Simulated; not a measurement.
## Geometry relaxation, with input and output: GdCo3B2 (part 1 of 2)

System: GdCo3B2 (P6/mmm, 6 atoms in the cell).
Method: DFT PBE, scalar-relativistic, plane waves, PAW, spin-polarised.

The structure derives from an entry of the Crystallography Open Database. Figures and captions count atoms from 1; the log counts them from 0 in places.

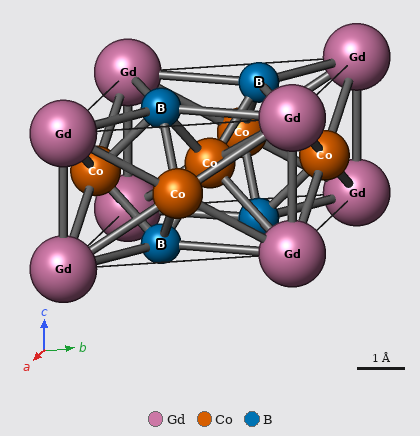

Figure 1. The structure as given in the input (ball-and-stick view of the cell of the calculation, seen slightly off an axis). An atom can appear more than once, as a periodic image.

### Key numbers

- outcome: converged
- space group (tolerance 0.01 Å): P6/mmm (191)
- electrons treated: 75
- free energy: −25025.3232 eV
- Fermi energy: 17.501 eV
- gap on the k-point mesh: none (metallic)
- net moment of the cell: 7.00 μB
- integrated absolute moment: 7.19 μB
- pressure: −0.03 GPa
- final volume: 65.87 Å³
- largest force (length of the vector) at the end: under 0.001 eV/Å
- final cell: a = 5.031 Å, b = 5.031 Å, c = 3.005 Å, α = 90.00°, β = 90.00°, γ = 120.00°
- hardware: 8 threads of Arm Neoverse V2, 24 GiB of memory available, shared host
- wall time: 23 s (CPU time 2.9 min)
- peak memory: 0.76 GiB

### Remarks

The electronic state found may not be the lowest one.

### Input file
```yaml
crystal:
  lattice:
    - [5.07580601, 0.0, 0.0]
    - [-2.53790301, 4.39577695, 0.0]
    - [0.0, 0.0, 3.02902978]
  atoms:
    - { symbol: Gd, position: [0.0, 0.0, 0.0], spin: 7.64 }
    - { symbol: Co, position: [0.5, 0.0, 0.5] }
    - { symbol: Co, position: [0.5, 0.5, 0.5] }
    - { symbol: Co, position: [0.0, 0.5, 0.5] }
    - { symbol: B, position: [0.3333333333, 0.6666666667, 0.0] }
    - { symbol: B, position: [0.6666666667, 0.3333333333, 0.0] }
basis:
  ecutwfc: 420
kpoints:
  mp_grid: { grid: [9, 9, 10] }
hamiltonian:
  xc: pbe
scf:
  occupations: { method: gaussian, width: 0.05 }
  lower_state_search: "off"
output:
  forces: true
  stress: true
  eigenvalues: true
  populations: true
  hubbard: { sites: [{ species: Gd, l: f }] }
magnetization:
  spin_polarized: true
relax:
  adjacent_minimum: "off"
  f_tol: 0.005
  max_steps: 80
  cell: { stress_tol: 0.05 }
```

Launch command:
```bash
dft run input.yaml --threads 8 --pin off --max-ram 14336MiB --backend cpu --events-out ev --progress --plain --runs-dir out
```

### What the program printed
```
Gd: projections on atomic orbitals take those of the free atom [Kr 4d10] 4f7 5s2 5p6 5d1 6s2, of charge +0.00 (hamiltonian.pseudopotentials.projection_atoms); the dataset's partial waves leave at most 2.5e-4 of an orbital's norm unspanned inside its sphere
Engine: dft, aarch64-unknown-linux-gnu
Pseudopotentials: kind: paw
Pseudopotential: Gd, paw, valence charge 18, recommended cutoff 420 eV (normal), Gd.paw
Pseudopotential: Co, paw, valence charge 17, recommended cutoff 420 eV (normal), Co.paw
Pseudopotential: B, paw, valence charge 3, recommended cutoff 420 eV (normal), B.paw
Functional definition: PBE
  parameter kappa = 0.804
  parameter beta = 0.06672455060314922
  exchange = pbe_x(kappa = kappa, mu = beta*pi^2/3)
  correlation = pbe_c(beta = beta)
Crystal: 6 atoms, lattice volume = 67.584 Å³
Basis set: ecut = 420 eV, 1301 PW (Γ), exchange–correlation on 72×72×48 points (8 copies of the dense FFT grid, shifted against one another)
Bands: 50, of which v1, the nominal top of the filled ones, is band 38 counted from 1 (37 counted from 0)
Symmetry: 24 space group operations
Space group: P6/mmm (ITA 191), of the structure as read, at distance tolerance 4.1e-5 Å
Magnetic group: BNS 191.233 (UNI 1463), of the structure as read, at distance tolerance 4.1e-5 Å
k-points: 72 of 810
Non-local potential: Gd, projectors of the file, l = 0: 3, l = 1: 2, l = 2: 2, l = 3: 3
Non-local potential: Co, projectors of the file, l = 0: 3, l = 1: 2, l = 2: 3, l = 3: 1
Non-local potential: B, projectors of the file, l = 0: 2, l = 1: 2, l = 2: 1
PAW form: soft (Blöchl's): semilocal exchange-correlation on the pseudo side does not see the compensation charge
PAW one-centre angular grid: Gd, 590 points (default); XC on 64 Gauss nodes
PAW one-centre angular grid: Co, 590 points (default); XC on 64 Gauss nodes
PAW one-centre angular grid: B, 110 points (default); XC on 64 Gauss nodes
Initial density: superposition of atomic densities (chi_scale 0.1, normalization cell, long waves kept (reshape's long-wave potential 0.00 eV rms))
Starting moments: Σ|m| = 7.64 μB on 1 of 6 sites
Initial wavefunctions: pseudopotential atomic-orbital guess
Functional: x = pbe(κ = 0.804, μ = 0.2195149727645171), c = pbe(β = 0.06672455060314922)
SCF iter   1: F=—  HF=-25024.906689 eV  |F-HF|=—  |Δ(HF+E_count)|=         —  Δρ=1.97e-1 (↑1.97e-1 ↓1.90e-1)  dr2=3.01e1  dr2_m=1.36e1  M=7.017 μB ∫|m|=7.161 μB  β_m=1.00  ethr=3.10e-3  ⟨swp⟩=5.5  Hψ=26976  notcnv=0  defer=5
preconditioner: auto → Kerker (q_TF=auto, 2.776 Å⁻¹)  [metal: Δε(μ)=0.002 eV  Ē_g=7.648 eV  σ=0.050 eV  W_gap=0.02  n_scr=26 (ndim 8)  ℏωp=31.6 eV  f_vac=0.000  D(μ)=5.02/eV (n_scr^D=56)]
spin=Collinear: Kerker preconditioning applied to the charge; magnetization (m = ρ↑ − ρ↓) channel mixes plain (no charge-response kernel on spin).
SCF iter   2: F=—  HF=-25021.893091 eV  |F-HF|=—  |Δ(HF+E_count)|=    3.01e0  Δρ=9.13e-2 (↑6.77e-2 ↓9.13e-2)  dr2=1.10e1  dr2_m=6.43e-1  M=7.001 μB ∫|m|=7.239 μB  β_m=1.00  ethr=3.10e-3  ⟨swp⟩=3.1  Hψ=16175  notcnv=0  defer=543
SCF iter   3: F=—  HF=-25022.201360 eV  |F-HF|=—  |Δ(HF+E_count)|=   3.08e-1  Δρ=1.82e-2 (↑1.42e-2 ↓1.82e-2)  dr2=4.07e-1  dr2_m=9.88e-3  M=7.001 μB ∫|m|=7.223 μB  β_m=1.00  ethr=3.10e-3  ⟨swp⟩=2.9  Hψ=12883  notcnv=0  defer=574
SCF iter   4: F=—  HF=-25023.815220 eV  |F-HF|=—  |Δ(HF+E_count)|=    1.61e0  Δρ=1.03e-2 (↑1.03e-2 ↓8.93e-3)  dr2=1.92e-1  dr2_m=1.86e-3  M=6.989 μB ∫|m|=7.135 μB  β_m=0.30  ethr=5.43e-4  ⟨swp⟩=3.1  Hψ=13945  notcnv=0  defer=578
SCF iter   5: F=—  HF=-25024.556796 eV  |F-HF|=—  |Δ(HF+E_count)|=   7.42e-1  Δρ=8.71e-3 (↑7.86e-3 ↓8.71e-3)  dr2=2.29e-1  dr2_m=4.59e-4  M=7.004 μB ∫|m|=7.211 μB  β_m=1.00  ethr=2.56e-4  ⟨swp⟩=2.9  Hψ=13554  notcnv=0  defer=578
SCF iter   6: F=—  HF=-25024.932648 eV  |F-HF|=—  |Δ(HF+E_count)|=   3.76e-1  Δρ=4.90e-3 (↑4.90e-3 ↓4.58e-3)  dr2=9.25e-2  dr2_m=3.88e-4  M=7.004 μB ∫|m|=7.222 μB  β_m=1.00  ethr=2.56e-4  ⟨swp⟩=2.6  Hψ=12055  notcnv=0  defer=579
SCF iter   7: F=—  HF=-25025.106480 eV  |F-HF|=—  |Δ(HF+E_count)|=   1.74e-1  Δρ=2.67e-3 (↑1.29e-3 ↓2.67e-3)  dr2=4.37e-3  dr2_m=5.26e-4  M=6.994 μB ∫|m|=7.190 μB  β_m=0.30  ethr=1.23e-4  ⟨swp⟩=2.2  Hψ=11120  notcnv=0  defer=581
SCF iter   8: F=—  HF=-25025.203957 eV  |F-HF|=—  |Δ(HF+E_count)|=   9.75e-2  Δρ=3.64e-3 (↑2.83e-3 ↓3.64e-3)  dr2=1.76e-2  dr2_m=4.45e-4  M=6.992 μB ∫|m|=7.190 μB  β_m=0.30  ethr=5.83e-6  ⟨swp⟩=2.3  Hψ=12727  notcnv=0  defer=580
SCF iter   9: F=—  HF=-25025.250898 eV  |F-HF|=—  |Δ(HF+E_count)|=   4.69e-2  Δρ=1.60e-3 (↑1.17e-3 ↓1.60e-3)  dr2=3.42e-3  dr2_m=2.42e-4  M=6.992 μB ∫|m|=7.192 μB  β_m=0.30  ethr=5.83e-6  ⟨swp⟩=2.0  Hψ=13219  notcnv=0  defer=580
Mixer restart at iter 9: flushing history
spin-set hold released at iteration 9 (site moments contracting): the magnetisation degrees of freedom join the quasi-Newton model from the next iteration; the mixer history was flushed
SCF iter  10: F=—  HF=-25025.273201 eV  |F-HF|=—  |Δ(HF+E_count)|=   2.23e-2  Δρ=5.26e-4 (↑4.82e-4 ↓5.26e-4)  dr2=8.39e-5  dr2_m=1.30e-4  M=6.993 μB ∫|m|=7.195 μB  β_m=0.65  ethr=4.55e-6  ⟨swp⟩=2.1  Hψ=10322  notcnv=0  defer=580
SCF iter  11: F=—  HF=-25025.302180 eV  |F-HF|=—  |Δ(HF+E_count)|=   2.90e-2  Δρ=6.04e-3 (↑5.76e-3 ↓6.04e-3)  dr2=6.53e-2  dr2_m=1.06e-4  M=6.986 μB ∫|m|=7.189 μB  β_m=0.65  ethr=1.12e-7  ⟨swp⟩=3.1  Hψ=18259  notcnv=0  defer=580
SCF iter  12: F=—  HF=-25025.296022 eV  |F-HF|=—  |Δ(HF+E_count)|=   6.16e-3  Δρ=7.37e-4 (↑5.96e-4 ↓7.37e-4)  dr2=1.03e-3  dr2_m=6.40e-6  M=6.992 μB ∫|m|=7.199 μB  β_m=0.71  ethr=1.12e-7  ⟨swp⟩=3.2  Hψ=17314  notcnv=0  defer=580
SCF iter  13: F=—  HF=-25025.295972 eV  |F-HF|=—  |Δ(HF+E_count)|=   4.95e-5  Δρ=3.57e-4 (↑3.36e-4 ↓3.57e-4)  dr2=2.36e-4  dr2_m=3.24e-7  M=6.992 μB ∫|m|=7.197 μB  β_m=0.66  ethr=1.12e-7  ⟨swp⟩=2.1  Hψ=11504  notcnv=0  defer=579
SCF iter  14: F=—  HF=-25025.295944 eV  |F-HF|=—  |Δ(HF+E_count)|=   2.86e-5  Δρ=1.14e-4 (↑9.71e-5 ↓1.14e-4)  dr2=3.60e-5  dr2_m=2.52e-7  M=6.991 μB ∫|m|=7.198 μB  β_m=0.57  ethr=1.12e-7  ⟨swp⟩=2.0  Hψ=10571  notcnv=0  defer=579
SCF iter  15: F=—  HF=-25025.295938 eV  |F-HF|=—  |Δ(HF+E_count)|=   5.85e-6  Δρ=3.42e-5 (↑2.71e-5 ↓3.42e-5)  dr2=1.24e-6  dr2_m=1.06e-7  M=6.991 μB ∫|m|=7.197 μB  β_m=0.79  ethr=4.81e-8  ⟨swp⟩=2.0  Hψ=7978  notcnv=0  defer=579
SCF iter  16: F=—  HF=-25025.295938 eV  |F-HF|=—  |Δ(HF+E_count)|=   7.05e-7  Δρ=1.11e-5 (↑4.76e-6 ↓1.11e-5)  dr2=1.11e-7  dr2_m=1.20e-8  M=6.991 μB ∫|m|=7.197 μB  β_m=0.84  ethr=1.66e-9  ⟨swp⟩=2.0  Hψ=11273  notcnv=0  defer=582
SCF iter  17: F=—  HF=-25025.295938 eV  |F-HF|=—  |Δ(HF+E_count)|=   3.36e-8  Δρ=1.44e-5 (↑1.44e-5 ↓1.22e-5)  dr2=3.45e-7  dr2_m=1.36e-9  M=6.991 μB ∫|m|=7.197 μB  β_m=0.84  ethr=1.33e-10  ⟨swp⟩=10.9  Hψ=32064  notcnv=0
iter 18 did not close the SCF: its close was put off until two iterations running show no level that it waits for move by more than its bar (scf_convergence_deferred on its scf_iter line)
SCF iter  18: F=-25025.295938 eV  HF=-25025.295938 eV  |F-HF|=4.78e-9  |Δ(HF+E_count)|=   2.65e-8  Δρ=2.75e-6 (↑1.36e-6 ↓2.75e-6)  dr2=7.39e-9  dr2_m=3.38e-10  M=6.991 μB ∫|m|=7.197 μB  β_m=0.92  ethr=1.33e-10  ⟨swp⟩=2.8  Hψ=22827  notcnv=0
SCF iter  19: F=-25025.295938 eV  HF=-25025.295938 eV  |F-HF|=2.69e-10  |Δ(HF+E_count)|=  1.09e-10  Δρ=7.08e-7 (↑1.48e-7 ↓7.08e-7)  dr2=2.47e-10  dr2_m=8.57e-11  M=6.991 μB ∫|m|=7.197 μB  ethr=9.86e-12  ⟨swp⟩=2.0  Hψ=18378  notcnv=0
SCF 1 converged in 19 iterations: F = -25025.295938 eV  dr2 = 2.47e-10
  greatest PAW one-centre occupation: 1.000 electrons in one spin orbital (limit 2), on the Co atom at site 3 (counted from 0), in its partial waves of l = 0
relax step   1: F+E_penalty+E_count = -25025.29593846 eV  Δ(F+E_penalty+E_count) = +0.000e0 eV  max|allowed force component| = 1.110e-16 eV/Å  Δτ_max = 0.0000 Å  P = -4.963 GPa  Ω = 67.584 Å³  (19 SCF iters, dr2 threshold 1.00e-7 eV, accepted)
Crystal: 6 atoms, lattice volume = 66.267 Å³
Basis set: ecut = 420 eV, 1289 PW (Γ), exchange–correlation on 72×72×48 points (8 copies of the dense FFT grid, shifted against one another)
Initial density: handed on by an earlier stage of this run
Starting moments: Σ|m| = 7.64 μB on 1 of 6 sites; this step starts from the density that it was given
Initial wavefunctions: those handed on with the density
iter 1 solved again at ethr=5.12e-5 eV; its pass at ethr=3.10e-3 eV (dr2=3.84e-2 eV) is discarded
SCF iter   1: F=—  HF=-25025.325245 eV  |F-HF|=—  |Δ(HF+E_count)|=         —  Δρ=5.21e-3 (↑4.84e-3 ↓5.21e-3)  dr2=3.97e-2  dr2_m=3.20e-3  M=6.994 μB ∫|m|=7.201 μB  β_m=0.30  ethr=5.12e-5  ⟨swp⟩=1.5  Hψ=30948  notcnv=0
preconditioner: auto → Kerker (q_TF=auto, 2.785 Å⁻¹)  [metal: Δε(μ)=0.017 eV  Ē_g=8.066 eV  σ=0.050 eV  W_gap=0.18  n_scr=26 (ndim 8)  ℏωp=31.9 eV  f_vac=0.000  D(μ)=1.81/eV (n_scr^D=8)]
spin=Collinear: Kerker preconditioning applied to the charge; magnetization (m = ρ↑ − ρ↓) channel mixes plain (no charge-response kernel on spin).
SCF iter   2: F=—  HF=-25025.322640 eV  |F-HF|=—  |Δ(HF+E_count)|=   2.61e-3  Δρ=3.49e-3 (↑2.70e-3 ↓3.49e-3)  dr2=1.11e-2  dr2_m=2.17e-3  M=7.002 μB ∫|m|=7.204 μB  β_m=0.26  ethr=5.12e-5  ⟨swp⟩=2.0  Hψ=10776  notcnv=0
SCF iter   3: F=—  HF=-25025.321849 eV  |F-HF|=—  |Δ(HF+E_count)|=   7.91e-4  Δρ=1.84e-3 (↑1.36e-3 ↓1.84e-3)  dr2=1.04e-3  dr2_m=1.36e-3  M=6.999 μB ∫|m|=7.199 μB  β_m=0.45  ethr=1.48e-5  ⟨swp⟩=2.3  Hψ=11049  notcnv=0
SCF iter   4: F=—  HF=-25025.322390 eV  |F-HF|=—  |Δ(HF+E_count)|=   5.41e-4  Δρ=8.26e-4 (↑7.61e-4 ↓8.26e-4)  dr2=1.04e-3  dr2_m=1.10e-4  M=7.000 μB ∫|m|=7.195 μB  β_m=0.45  ethr=1.38e-6  ⟨swp⟩=2.0  Hψ=12468  notcnv=0
SCF iter   5: F=—  HF=-25025.322421 eV  |F-HF|=—  |Δ(HF+E_count)|=   3.15e-5  Δρ=4.91e-4 (↑4.91e-4 ↓2.65e-4)  dr2=3.11e-4  dr2_m=1.15e-5  M=6.999 μB ∫|m|=7.190 μB  β_m=0.64  ethr=1.38e-6  ⟨swp⟩=1.5  Hψ=8310  notcnv=0
SCF iter   6: F=—  HF=-25025.322389 eV  |F-HF|=—  |Δ(HF+E_count)|=   3.23e-5  Δρ=1.97e-4 (↑5.97e-5 ↓1.97e-4)  dr2=2.58e-5  dr2_m=3.23e-6  M=6.999 μB ∫|m|=7.187 μB  β_m=0.82  ethr=4.15e-7  ⟨swp⟩=2.2  Hψ=10142  notcnv=0
SCF iter   7: F=—  HF=-25025.322390 eV  |F-HF|=—  |Δ(HF+E_count)|=   1.00e-6  Δρ=1.13e-4 (↑5.52e-5 ↓1.13e-4)  dr2=1.26e-5  dr2_m=5.37e-7  M=6.999 μB ∫|m|=7.186 μB  β_m=0.83  ethr=3.43e-8  ⟨swp⟩=1.2  Hψ=7500  notcnv=0
SCF iter   8: F=—  HF=-25025.322389 eV  |F-HF|=—  |Δ(HF+E_count)|=   1.06e-6  Δρ=2.80e-5 (↑2.80e-5 ↓8.14e-6)  dr2=6.05e-7  dr2_m=7.35e-8  M=7.000 μB ∫|m|=7.185 μB  β_m=0.91  ethr=1.68e-8  ⟨swp⟩=1.7  Hψ=8483  notcnv=0
SCF iter   9: F=-25025.322389 eV  HF=-25025.322389 eV  |F-HF|=1.38e-8  |Δ(HF+E_count)|=   1.26e-9  Δρ=5.26e-6 (↑5.26e-6 ↓4.99e-6)  dr2=4.19e-9  dr2_m=1.09e-8  M=7.000 μB ∫|m|=7.185 μB  ethr=8.00e-10  ⟨swp⟩=4.3  Hψ=23104  notcnv=0
SCF 2 converged in 9 iterations: F = -25025.322389 eV  dr2 = 4.19e-9
  greatest PAW one-centre occupation: 1.000 electrons in one spin orbital (limit 2), on the Co atom at site 2 (counted from 0), in its partial waves of l = 0
relax step   2: F+E_penalty+E_count = -25025.32238918 eV  Δ(F+E_penalty+E_count) = -2.645e-2 eV  max|allowed force component| = 1.234e-16 eV/Å  Δτ_max = 0.0000 Å  P = -1.189 GPa  Ω = 66.267 Å³  energy of the carried Pulay correction = +1.353e-3 eV  (9 SCF iters, dr2 threshold 6.00e-7 eV, accepted)
Crystal: 6 atoms, lattice volume = 65.889 Å³
iter 1 solved again at ethr=6.07e-6 eV; its pass at ethr=3.10e-3 eV (dr2=4.56e-3 eV) is discarded
SCF iter   1: F=—  HF=-25025.324982 eV  |F-HF|=—  |Δ(HF+E_count)|=         —  Δρ=1.71e-3 (↑1.66e-3 ↓1.71e-3)  dr2=4.95e-3  dr2_m=2.69e-4  M=6.997 μB ∫|m|=7.185 μB  β_m=0.30  ethr=6.07e-6  ⟨swp⟩=2.2  Hψ=30095  notcnv=0
preconditioner: auto → Kerker (q_TF=auto, 2.788 Å⁻¹)  [metal: Δε(μ)=0.002 eV  Ē_g=8.090 eV  σ=0.050 eV  W_gap=0.03  n_scr=26 (ndim 8)  ℏωp=32.0 eV  f_vac=0.000  D(μ)=1.86/eV (n_scr^D=8)]
spin=Collinear: Kerker preconditioning applied to the charge; magnetization (m = ρ↑ − ρ↓) channel mixes plain (no charge-response kernel on spin).
SCF iter   2: F=—  HF=-25025.324679 eV  |F-HF|=—  |Δ(HF+E_count)|=   3.03e-4  Δρ=1.15e-3 (↑8.89e-4 ↓1.15e-3)  dr2=1.22e-3  dr2_m=1.87e-4  M=6.999 μB ∫|m|=7.187 μB  β_m=0.26  ethr=6.07e-6  ⟨swp⟩=2.0  Hψ=9046  notcnv=0
SCF iter   3: F=—  HF=-25025.324567 eV  |F-HF|=—  |Δ(HF+E_count)|=   1.12e-4  Δρ=5.52e-4 (↑4.05e-4 ↓5.52e-4)  dr2=9.89e-5  dr2_m=1.18e-4  M=6.998 μB ∫|m|=7.185 μB  β_m=0.47  ethr=1.62e-6  ⟨swp⟩=2.3  Hψ=8839  notcnv=0
SCF iter   4: F=—  HF=-25025.324627 eV  |F-HF|=—  |Δ(HF+E_count)|=   5.96e-5  Δρ=2.47e-4 (↑2.38e-4 ↓2.47e-4)  dr2=8.74e-5  dr2_m=8.59e-6  M=6.998 μB ∫|m|=7.183 μB  β_m=0.47  ethr=1.32e-7  ⟨swp⟩=2.0  Hψ=11593  notcnv=0
SCF iter   5: F=—  HF=-25025.324632 eV  |F-HF|=—  |Δ(HF+E_count)|=   4.96e-6  Δρ=1.71e-4 (↑1.71e-4 ↓9.42e-5)  dr2=3.30e-5  dr2_m=1.41e-6  M=6.998 μB ∫|m|=7.182 μB  β_m=0.66  ethr=1.17e-7  ⟨swp⟩=1.5  Hψ=8317  notcnv=0
SCF iter   6: F=—  HF=-25025.324631 eV  |F-HF|=—  |Δ(HF+E_count)|=   7.94e-7  Δρ=6.46e-5 (↑1.54e-5 ↓6.46e-5)  dr2=2.69e-6  dr2_m=4.18e-7  M=6.998 μB ∫|m|=7.180 μB  β_m=0.83  ethr=4.40e-8  ⟨swp⟩=2.0  Hψ=9495  notcnv=0
SCF iter   7: F=—  HF=-25025.324631 eV  |F-HF|=—  |Δ(HF+E_count)|=   2.34e-7  Δρ=4.40e-5 (↑2.15e-5 ↓4.40e-5)  dr2=1.90e-6  dr2_m=8.19e-8  M=6.998 μB ∫|m|=7.180 μB  β_m=0.84  ethr=8.00e-10  ⟨swp⟩=5.6  Hψ=29457  notcnv=0
SCF iter   8: F=-25025.324631 eV  HF=-25025.324631 eV  |F-HF|=7.57e-8  |Δ(HF+E_count)|=   1.48e-7  Δρ=1.08e-5 (↑1.08e-5 ↓4.15e-6)  dr2=1.04e-7  dr2_m=8.32e-9  M=6.998 μB ∫|m|=7.180 μB  ethr=8.00e-10  ⟨swp⟩=3.1  Hψ=25853  notcnv=0
SCF 3 converged in 8 iterations: F = -25025.324631 eV  dr2 = 1.04e-7
relax step   3: F+E_penalty+E_count = -25025.32463122 eV  Δ(F+E_penalty+E_count) = -2.242e-3 eV  max|allowed force component| = 3.701e-17 eV/Å  Δτ_max = 0.0000 Å  P = -0.039 GPa  Ω = 65.889 Å³  energy of the carried Pulay correction = +1.728e-3 eV  (8 SCF iters, dr2 threshold 6.00e-7 eV, accepted)
Crystal: 6 atoms, lattice volume = 65.874 Å³
iter 1 solved again at ethr=1.52e-7 eV; its pass at ethr=3.10e-3 eV (dr2=1.14e-4 eV) is discarded
SCF iter   1: F=—  HF=-25025.324768 eV  |F-HF|=—  |Δ(HF+E_count)|=         —  Δρ=3.50e-4 (↑3.23e-4 ↓3.50e-4)  dr2=1.19e-4  dr2_m=3.76e-5  M=6.995 μB ∫|m|=7.179 μB  β_m=0.30  ethr=1.52e-7  ⟨swp⟩=2.9  Hψ=31459  notcnv=0
preconditioner: auto → Kerker (q_TF=auto, 2.788 Å⁻¹)  [metal: Δε(μ)=0.011 eV  Ē_g=8.091 eV  σ=0.050 eV  W_gap=0.12  n_scr=26 (ndim 8)  ℏωp=32.0 eV  f_vac=0.000  D(μ)=1.95/eV (n_scr^D=8)]
spin=Collinear: Kerker preconditioning applied to the charge; magnetization (m = ρ↑ − ρ↓) channel mixes plain (no charge-response kernel on spin).
SCF iter   2: F=—  HF=-25025.324771 eV  |F-HF|=—  |Δ(HF+E_count)|=   3.04e-6  Δρ=2.52e-4 (↑2.05e-4 ↓2.52e-4)  dr2=2.53e-5  dr2_m=1.98e-5  M=6.996 μB ∫|m|=7.180 μB  β_m=0.31  ethr=1.52e-7  ⟨swp⟩=2.1  Hψ=8940  notcnv=0
SCF iter   3: F=—  HF=-25025.324774 eV  |F-HF|=—  |Δ(HF+E_count)|=   2.31e-6  Δρ=1.67e-4 (↑1.44e-4 ↓1.67e-4)  dr2=1.58e-5  dr2_m=1.11e-5  M=6.995 μB ∫|m|=7.179 μB  β_m=0.26  ethr=3.37e-8  ⟨swp⟩=2.0  Hψ=11031  notcnv=0
SCF iter   4: F=—  HF=-25025.324778 eV  |F-HF|=—  |Δ(HF+E_count)|=   4.12e-6  Δρ=6.72e-5 (↑5.71e-5 ↓6.72e-5)  dr2=1.95e-6  dr2_m=1.64e-6  M=6.995 μB ∫|m|=7.179 μB  β_m=0.61  ethr=2.11e-8  ⟨swp⟩=2.0  Hψ=7873  notcnv=0
SCF iter   5: F=-25025.324778 eV  HF=-25025.324779 eV  |F-HF|=2.19e-7  |Δ(HF+E_count)|=   9.05e-7  Δρ=1.67e-5 (↑1.67e-5 ↓7.18e-6)  dr2=2.21e-7  dr2_m=2.35e-8  M=6.995 μB ∫|m|=7.179 μB  ethr=3.44e-10  ⟨swp⟩=4.0  Hψ=31157  notcnv=0
SCF 4 converged in 5 iterations: F = -25025.324778 eV  dr2 = 2.21e-7
```
